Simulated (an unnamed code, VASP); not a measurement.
# Cross-check of TiClO between VASP and the unnamed code

Wanted: the spread between two codes on one cell, functional and k mesh.

Calculated with the unnamed code; plane waves, with VASP 6.6.1 beside it; single point at PBEsol.

### 1. Starting point

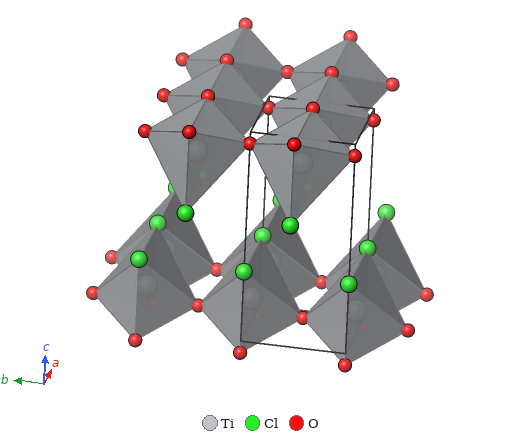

The starting structure, seen from a free direction (titanium light grey, chlorine green, oxygen red). 2×2×1 cells are drawn. Some periodic images of atoms are drawn too.

Structure file:

```xyz
6
Lattice="3.3610 0.0000 0.0000 0.0000 3.7860 0.0000 0.0000 0.0000 8.0450" Properties=species:S:1:pos:R:3 pbc="T T T"
Ti    1.6805    0.0000    0.9599
Ti    0.0000    1.8930    7.0851
Cl    0.0000    0.0000    2.6706
Cl    1.6805    1.8930    5.3744
O     1.6805    1.8930    0.4457
O     0.0000    0.0000    7.5993
```

### 2. VASP: single point, PBEsol

A single point gives forces, pressure and levels at one fixed geometry, so differences don't come from the geometry; what else differs is listed under the comparison.

Lines of VASP's logs that name or quote its potential files are left out.

Input file INCAR:

```
SYSTEM = TiClO
PREC = Accurate
ENCUT = 520
EDIFF = 1E-05
NELM = 100
ISMEAR = 0
SIGMA = 0.05
LREAL = .FALSE.
ALGO = Normal
GGA = PS
NBANDS = 31
LORBIT = 11
LWAVE = .FALSE.
LCHARG = .FALSE.
KPAR = 4
```

Input file POSCAR:

```
TiClO
1.0
    3.3610000000      0.0000000000      0.0000000000
    0.0000000000      3.7860000000      0.0000000000
    0.0000000000      0.0000000000      8.0450000000
Ti Cl O
2 2 2
Direct
    0.5000000000      0.0000000000      0.1193200000
    0.0000000000      0.5000000000      0.8806800000
    0.0000000000      0.0000000000      0.3319600000
    0.5000000000      0.5000000000      0.6680400000
    0.5000000000      0.5000000000      0.0554000000
    0.0000000000      0.0000000000      0.9446000000
```

Input file KPOINTS:

```
Automatic mesh
0
Gamma
6 6 4
0 0 0
```

The projector-augmented-wave data sets are Ti_sv, Cl and O (PBE family, release 64).

The run is started by

```bash
$ mpirun -np 4 vasp_std
```

Numbers of over 12 decimals in the logs are rounded to 6 here.

Output:

```text
[banner, memory and clock lines left out]
running    4 mpi-ranks, on    1 nodes
 distrk:  each k-point on    1 cores,    4 groups
 distr:  one band on    1 cores,    1 groups

 POSCAR found type information on POSCAR TiClO
 POSCAR found :  3 types and       6 ions
|                                                                             |
|               ----> ADVICE to this user running VASP <----                  |
|                                                                             |
|     You enforced a specific xc type in the INCAR file but a different       |
|     [... a line on the potential file left out ...]
|     I HOPE YOU KNOW WHAT YOU ARE DOING!                                     |
|                                                                             |

 LDA part: xc-table for (Slater+PW92), standard interpolation
 POSCAR, INCAR and KPOINTS ok, starting setup
 FFT: planning ... GRIDC
 FFT: planning ... GRID_SOFT
 FFT: planning ... GRID
 WAVECAR not read
 entering main loop
       N       E                     dE             d eps       ncg     rms          rms(c)
DAV:   1     0.635575973730E+03    0.63558E+03   -0.24840E+04  2976   0.171E+03
DAV:   2     0.465119043970E+02   -0.58906E+03   -0.56853E+03  3207   0.502E+02
DAV:   3    -0.469613781703E+02   -0.93473E+02   -0.92322E+02  4613   0.181E+02
DAV:   4    -0.534568295730E+02   -0.64955E+01   -0.64418E+01  4562   0.442E+01
DAV:   5    -0.538604025576E+02   -0.40357E+00   -0.40335E+00  4209   0.892E+00    0.225E+01
DAV:   6    -0.451888566604E+02    0.86715E+01   -0.60053E+01  4046   0.619E+01    0.914E+00
DAV:   7    -0.449524459037E+02    0.23641E+00   -0.72649E+00  4002   0.192E+01    0.575E+00
DAV:   8    -0.449125370988E+02    0.39909E-01   -0.12418E+00  4095   0.905E+00    0.162E+00
DAV:   9    -0.448757013326E+02    0.36836E-01   -0.23326E-01  4126   0.438E+00    0.793E-01
DAV:  10    -0.448772107041E+02   -0.15094E-02   -0.13587E-02  4148   0.915E-01    0.305E-01
DAV:  11    -0.448775679635E+02   -0.35726E-03   -0.13683E-03  4116   0.268E-01    0.861E-02
DAV:  12    -0.448776473756E+02   -0.79412E-04   -0.41845E-04  4503   0.160E-01    0.374E-02
DAV:  13    -0.448776586854E+02   -0.11310E-04   -0.74337E-05  3651   0.660E-02    0.260E-02
DAV:  14    -0.448776696582E+02   -0.10973E-04   -0.48172E-05  3507   0.515E-02    0.177E-02
DAV:  15    -0.448776704022E+02   -0.74393E-06   -0.29308E-05  2947   0.499E-02
   1 F= -.44877670E+02 E0= -.44872623E+02  d E =-.100957E-01
```

Parts of OUTCAR (step 2):

```text
ion  position               nearest neighbor table
   1  0.500  0.000  0.119-   5 1.96   5 1.96   6 2.19   6 2.19   3 2.40   3 2.40
   2  0.000  0.500  0.881-   6 1.96   6 1.96   5 2.19   5 2.19   4 2.40   4 2.40
   3  0.000  0.000  0.332-   1 2.40   1 2.40
   4  0.500  0.500  0.668-   2 2.40   2 2.40
   5  0.500  0.500  0.055-   1 1.96   1 1.96   2 2.19   2 2.19
   6  0.000  0.000  0.945-   2 1.96   2 1.96   1 2.19   1 2.19

  LATTYP: Found a simple orthorhombic cell.
 ALAT       =     3.3610000000
 B/A-ratio  =     1.1264504612
 C/A-ratio  =     2.3936328474

 Subroutine GETGRP returns: Found  8 space group operations
 (whereof  4 operations were pure point group operations)

The static configuration has the point symmetry C_2v.
 The point group associated with its full space group is D_2h.

 Found     48 irreducible k-points:

   k-points           NKPTS =     48   k-points in BZ     NKDIM =     48   number of bands    NBANDS=     31

   dimension x,y,z NGX =    28 NGY =   28 NGZ =   60
   dimension x,y,z NGXF=    56 NGYF=   56 NGZF=  120

   ENCUT  =  520.0 eV  38.22 Ry    6.18 a.u.   6.25  7.04 14.96*2*pi/ulx,y,z

   NELECT =      50.0000    total number of electrons

 k-points in reciprocal lattice and weights: Automatic mesh
   0.00000000  0.00000000  0.00000000       0.007
   0.16666667  0.00000000  0.00000000       0.014
   0.33333333  0.00000000  0.00000000       0.014
   0.50000000  0.00000000  0.00000000       0.007
   0.00000000  0.16666667  0.00000000       0.014
   0.16666667  0.16666667  0.00000000       0.028
   0.33333333  0.16666667  0.00000000       0.028
   0.50000000  0.16666667  0.00000000       0.014
   0.00000000  0.33333333  0.00000000       0.014
[...]
0.33333333  0.50000000  0.50000000       0.014
   0.50000000  0.50000000  0.50000000       0.007

 average (electrostatic) potential at core
       1 -76.9363       2 -76.9363       3 -91.7768       4 -91.7768       5 -71.7198
       6 -71.7198

 E-fermi :   5.4238

 k-point     1 :       0.0000    0.0000    0.0000
  band No.  band energies     occupation
    ...
     23       1.3590      2.00000
     24       1.6786      2.00000
     25       4.9418      2.00000
     26       4.9836      2.00000
     27       5.2799      1.99995
     28       5.9294      0.00000
     29       6.6374      0.00000
     30       6.8901      0.00000
     31       7.4796      0.00000

 k-point     2 :       0.1667    0.0000    0.0000
  band No.  band energies     occupation
    ...
     22       1.1261      2.00000
     23       1.2334      2.00000
     24       1.4193      2.00000
     25       5.0601      2.00000
     26       5.3424      1.97872
     27       5.6030      0.00000
     28       5.8331      0.00000
     29       6.5421      0.00000
     30       6.7972      0.00000
     31       7.1494      0.00000

 k-point     3 :       0.3333    0.0000    0.0000
  band No.  band energies     occupation
    ...
     21       0.8380      2.00000
     22       0.9307      2.00000
     23       1.3397      2.00000
     24       1.5265      2.00000
     25       5.2579      2.00000
     26       5.6426      0.00000
     27       5.8423      0.00000
     28       6.0543      0.00000
     29       6.3451      0.00000
     30       6.5492      0.00000
    ...

  Total       -4.4447474     -1.2834807     -1.5836094      0.0000000      0.0000000      0.0000000
  in kB      -69.5636712    -20.0874481    -24.7846898      0.0000000      0.0000000      0.0000000
  external PRESSURE =     -38.1452697 kB  Pullay stress =       0.0000000 kB

  energy-cutoff  :      520.00
  volume of cell :      102.37
      direct lattice vectors                 reciprocal lattice vectors
     3.361000000  0.000000000  0.000000000     0.297530497  0.000000000  0.000000000
     0.000000000  3.786000000  0.000000000     0.000000000  0.264131009  0.000000000
     0.000000000  0.000000000  8.045000000     0.000000000  0.000000000  0.124300808

 POSITION                                       TOTAL-FORCE (eV/Angst)
 -----------------------------------------------------------------------------------
      1.68050      0.00000      0.95993         0.000000      0.000000     -0.674765
      0.00000      1.89300      7.08507         0.000000      0.000000      0.674765
      0.00000      0.00000      2.67062         0.000000      0.000000     -0.156303
      1.68050      1.89300      5.37438         0.000000      0.000000      0.156303
      1.68050      1.89300      0.44569         0.000000      0.000000      0.235245
      0.00000      0.00000      7.59931         0.000000      0.000000     -0.235245
 -----------------------------------------------------------------------------------
    total drift:                                0.000000     -0.000000     -0.000000

  FREE ENERGIE OF THE ION-ELECTRON SYSTEM (eV)
  ---------------------------------------------------
  free  energy   TOTEN  =       -44.8776704022 eV

  energy  without entropy=      -44.8675746808  energy(sigma->0) =      -44.87262254

 total charge
# of ion       s       p       d       tot
------------------------------------------
    1        2.171   6.177   1.858  10.206
    2        2.171   6.177   1.858  10.206
    3        1.592   3.511   0.000   5.103
    4        1.592   3.511   0.000   5.103
    5        1.558   3.478   0.000   5.036
    6        1.558   3.478   0.000   5.036
--------------------------------------------------
tot         10.643  26.331   3.715  40.689

[... 3 further parts left out ...]
```

The run ends at a pressure of -3.81 GPa, with forces up to 0.67 eV/Å.

### 3. The unnamed code: single point, PBEsol

The unnamed code runs on its default PAW (the set named soft_2) files.

The same cell, functional, mesh and smearing now go to the unnamed code, which takes its cutoff from its data sets.

Input file input.yaml:

```yaml
crystal:
  lattice:
    - [3.361, 0.0, 0.0]
    - [0.0, 3.786, 0.0]
    - [0.0, 0.0, 8.045]
  atoms:
    - { symbol: Ti, position: [0.5, 0.0, 0.11932] }
    - { symbol: Ti, position: [0.0, 0.5, 0.88068] }
    - { symbol: Cl, position: [0.0, 0.0, 0.33196] }
    - { symbol: Cl, position: [0.5, 0.5, 0.66804] }
    - { symbol: O, position: [0.5, 0.5, 0.0554] }
    - { symbol: O, position: [0.0, 0.0, 0.9446] }
hamiltonian:
  xc: pbesol
  pseudopotentials: { kind: paw }
kpoints:
  mp_grid: { grid: [6, 6, 4] }
scf:
  occupations: { method: gaussian, width: 0.05 }
  n_extra_bands: 5
output:
  forces: true
  stress: true
  eigenvalues: true
```

The run is started by

```bash
$ dft run input.yaml --threads 4 --pin off --max-ram 9216MiB --backend cpu --events-out ev --progress --plain --runs-dir out
```

Output:

```text
scf.n_extra_bands = 5 over 25 filled bands (N_el = 50.0): the run solves 30 bands
Engine: dft, aarch64-unknown-linux-gnu
Pseudopotentials: kind: paw
Pseudopotential: Ti, paw, valence charge 12, recommended cutoff 420 eV (normal), Ti.paw
Pseudopotential: Cl, paw, valence charge 7, recommended cutoff 420 eV (normal), Cl.paw
Pseudopotential: O, paw, valence charge 6, recommended cutoff 420 eV (normal), O.paw
Functional definition: PBEsol
  exchange = pbesol_x
  correlation = pbesol_c
Crystal: 6 atoms, lattice volume = 102.371 Å³
Basis set: ecut = 420 eV, 2021 PW (Γ), exchange–correlation on 48×54×108 points (8 copies of the dense FFT grid, shifted against one another)
Bands: 30, of which v1, the nominal top of the filled ones, is band 25 counted from 1 (24 counted from 0)
Symmetry: 8 space group operations
Space group: Pmmn (ITA 59), of the structure as read, at distance tolerance 4.7e-5 Å
k-points: 48 of 144
Non-local potential: Ti, projectors of the file, l = 0: 3, l = 1: 2, l = 2: 3, l = 3: 1
Non-local potential: Cl, projectors of the file, l = 0: 2, l = 1: 2, l = 2: 2
Non-local potential: O, projectors of the file, l = 0: 2, l = 1: 2, l = 2: 1
PAW form: soft (Blöchl's): semilocal exchange-correlation on the pseudo side does not see the compensation charge
PAW frozen core: Ti, regenerated for the run's functional, and the local potential with it (the file was generated under x = pbe(κ = 0.804, μ = 0.219515), c = pbe(β = 0.066725))
PAW frozen core: Cl, regenerated for the run's functional, and the local potential with it (the file was generated under x = pbe(κ = 0.804, μ = 0.219515), c = pbe(β = 0.066725))
PAW frozen core: O, regenerated for the run's functional, and the local potential with it (the file was generated under x = pbe(κ = 0.804, μ = 0.219515), c = pbe(β = 0.066725))
PAW one-centre angular grid: Ti, 590 points (default); XC on 64 Gauss nodes
PAW one-centre angular grid: Cl, 110 points (default); XC on 64 Gauss nodes
PAW one-centre angular grid: O, 110 points (default); XC on 64 Gauss nodes
Initial density: superposition of atomic densities (neutral atoms: chi_scale 0, normalization atom), corrected by the library's trained network
Initial wavefunctions: pseudopotential atomic-orbital guess
Functional: x = pbesol(κ = 0.804, μ = 0.123457), c = pbesol(β = 0.046)
SCF iter   1: F=—  HF=-8199.824569 eV  |F-HF|=—  |Δ(HF+E_count)|=         —  Δρ=1.07e-2  dr2=8.64e-2  ethr=1.77e-3  ⟨swp⟩=5.2  Hψ=5960  notcnv=0
preconditioner: auto → LDOS  [metal: Δε(μ)=0.033 eV  Ē_g=8.807 eV  σ=0.050 eV  W_gap=0.34  n_scr=22 (ndim 8)  ℏωp=21.4 eV  f_vac=0.107  D(μ)=7.51/eV (n_scr^D=78)  β→1.0]
SCF iter   2: F=—  HF=-8199.803952 eV  |F-HF|=—  |Δ(HF+E_count)|=   2.06e-2  Δρ=4.74e-3  dr2=1.13e-2  ethr=1.73e-4  ⟨swp⟩=2.0  Hψ=3165  notcnv=0  defer=3
SCF iter   3: F=—  HF=-8199.800552 eV  |F-HF|=—  |Δ(HF+E_count)|=   3.40e-3  Δρ=1.41e-3  dr2=1.27e-3  ethr=2.26e-5  ⟨swp⟩=2.0  Hψ=2874  notcnv=0  defer=3
SCF iter   4: F=—  HF=-8199.800372 eV  |F-HF|=—  |Δ(HF+E_count)|=   1.81e-4  Δρ=6.89e-4  dr2=3.42e-4  ethr=2.54e-6  ⟨swp⟩=2.7  Hψ=2646  notcnv=0  defer=3
SCF iter   5: F=—  HF=-8199.800297 eV  |F-HF|=—  |Δ(HF+E_count)|=   7.50e-5  Δρ=1.76e-4  dr2=3.91e-5  ethr=6.85e-7  ⟨swp⟩=2.6  Hψ=2543  notcnv=0  defer=3
SCF iter   6: F=—  HF=-8199.800186 eV  |F-HF|=—  |Δ(HF+E_count)|=   1.11e-4  Δρ=5.38e-5  dr2=3.94e-6  ethr=7.82e-8  ⟨swp⟩=2.0  Hψ=1937  notcnv=0  defer=3
SCF iter   7: F=—  HF=-8199.800186 eV  |F-HF|=—  |Δ(HF+E_count)|=   6.98e-8  Δρ=1.59e-5  dr2=2.98e-7  ethr=7.87e-9  ⟨swp⟩=2.2  Hψ=2166  notcnv=0  defer=3
SCF iter   8: F=-8199.800186 eV  HF=-8199.800186 eV  |F-HF|=3.54e-8  |Δ(HF+E_count)|=   3.35e-9  Δρ=6.14e-6  dr2=4.36e-8  ethr=2.00e-10  ⟨swp⟩=5.4  Hψ=5844  notcnv=0
SCF 1 converged in 8 iterations: F = -8199.800186 eV  dr2 = 4.36e-8
  greatest PAW one-centre occupation: 0.999 electrons in one spin orbital (limit 2), on the Ti atom at site 1 (counted from 0), in its partial waves of l = 0
SCF converged after 8 iterations
Free energy (F): -8199.800186 eV
Harris-Foulkes:  -8199.800186 eV  (|F-HF|=3.54e-8)
Internal energy: -8199.790118 eV  (E = F + TS)
E sigma→0 (E₀):  -8199.795152 eV
Entropy (-TS):   -0.010068 eV (-1.678 meV/atom)
Fermi energy:    8.162543 eV
--- Per-component energies (eV) ---
  E_band       = -523.176153
  E_kinetic    = 1213.651170
  E_local      = -5379.220210  (includes V_loc(G=0)·N_el)
  E_nonlocal   = 171.023377
  E_hartree    = 2273.681130
  E_xc         = -550.635861
  E_vxc        = -672.264070  (∫ρ·V_xc dr)
  E_paw        = -3631.474720  (= ΣΔE_a)
  E_vpaw       = -403.727104  (= ΣTr[D̂ρ^β])
  E_aug_tail   = 0.005423  (compensation charges beyond the density's cutoff)
  E_ewald      = -2297.326635
  E_core_change = 0.506209  (= ΣΔE_core)
  E_smearing   = -0.010068  (= −TS)
  E_closure    = 0.000000  (closes the sum)
  Σ components = -8199.800186   (vs F -8199.800186, Δ=0.00e0)
--- Forces (eV/Å), atoms counted from 1 ---
  atom   1  Ti     0.00000000     0.00000000    -0.70045903
  atom   2  Ti    -0.00000000     0.00000000     0.70045903
  atom   3  Cl     0.00000000     0.00000000    -0.17315273
  atom   4  Cl    -0.00000000     0.00000000     0.17315273
  atom   5  O     -0.00000000     0.00000000     0.24138214
  atom   6  O      0.00000000     0.00000000    -0.24138214
  max |Σ_I F_I| component: 1.11e-16 eV/Å
--- Stress (GPa, compression-positive) ---
       -7.112104       0.000000      -0.000000
        0.000000      -2.435735       0.000000
       -0.000000       0.000000      -2.620025
  P = ⅓ Tr σ = -4.0560 GPa (-40.560 kbar)
--- Band table (eV; the first three rows and the last of 48) ---
  k-point 0: bands = [... 21 lower, 4.0446, 4.0962, 4.4084, 7.6769, 7.7248, 8.0161, 8.6697, 9.3804, ... 1 higher]
  k-point 1: bands = [... 21 lower, 3.8291, 4.0917, 4.3633, 7.7027, 7.7249, 8.0057, 8.6695, 9.3465, ... 1 higher]
  k-point 2: bands = [... 21 lower, 3.8619, 4.0865, 4.3070, 7.7251, 7.7323, 7.9908, 8.6693, 9.3181, ... 1 higher]
  k-point 47: bands = [... 21 lower, 3.0304, 3.7115, 3.7115, 8.3048, 8.3048, 8.8621, 8.8621, 9.1644, ... 1 higher]
```

It took 4.4 s on 4 threads of Arm Neoverse N1, shared host; peak memory 0.46 GiB; 16 s of CPU time.

The column dr2 measures how far the density is from self-consistency, as an energy; F and HF (Harris–Foulkes) agree once it is small.

The run ends at a pressure of -4.06 GPa, with forces up to 0.70 eV/Å.

### 4. Differences

Known differences besides the PAW data sets themselves: the cutoff is 420 eV in the unnamed code and 520 eV in VASP; the unnamed code makes its cores anew for this functional, VASP keeps those of its PBE data sets; VASP leaves aspherical gradient terms in its spheres out (LASPH is not set), the unnamed code keeps them. Total energies have different zeros and are not compared.

Both answers:

```csv
quantity,unnamed code,VASP,difference
pressure (GPa),-4.06,-3.81,-0.24
```

Forces (eV/Å; atoms numbered as in POSCAR):

```csv
atom,"unnamed code x, y, z","VASP x, y, z"
Ti1,"0.000, 0.000, -0.700","0.000, 0.000, -0.675"
Ti2,"0.000, 0.000, 0.700","0.000, 0.000, 0.675"
Cl3,"0.000, 0.000, -0.173","0.000, 0.000, -0.156"
Cl4,"0.000, 0.000, 0.173","0.000, 0.000, 0.156"
O5,"0.000, 0.000, 0.241","0.000, 0.000, 0.235"
O6,"0.000, 0.000, -0.241","0.000, 0.000, -0.235"
```

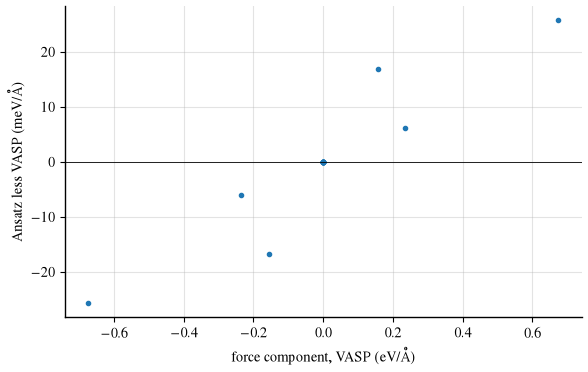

Difference of the force components against their size.

The forces differ by 10 meV/Å r.m.s., which is 4.3 % of the r.m.s. force of 0.24 eV/Å (both taken over all components). The unnamed code's pressure holds a Pulay correction of 0.25 GPa; VASP's holds none.

### 5. Results

```json
{"r.m.s. force difference (single point, PBEsol)": "4.3 % of the r.m.s. force"}
```

What this shows: The r.m.s. force difference is 4.3 % of the r.m.s. force (single point, PBEsol), beyond the 3 % picked in this series as the mark of a large difference. Differences of this kind measure data sets and numerical settings, not the functional's error against experiment.

[Lines on the potential files, build, host, timing and source positions are cut from VASP's logs without a mark.]

[Logs are printed without paths, hosts, clocks, repeated set-up lines and the standing remarks that a program may print on its own settings, such as how far it seeks lower states.]

[Hosts, paths, dates, database ids (printed as entryN), source tags and the programs' standing remarks are cut or masked in the printed files.]
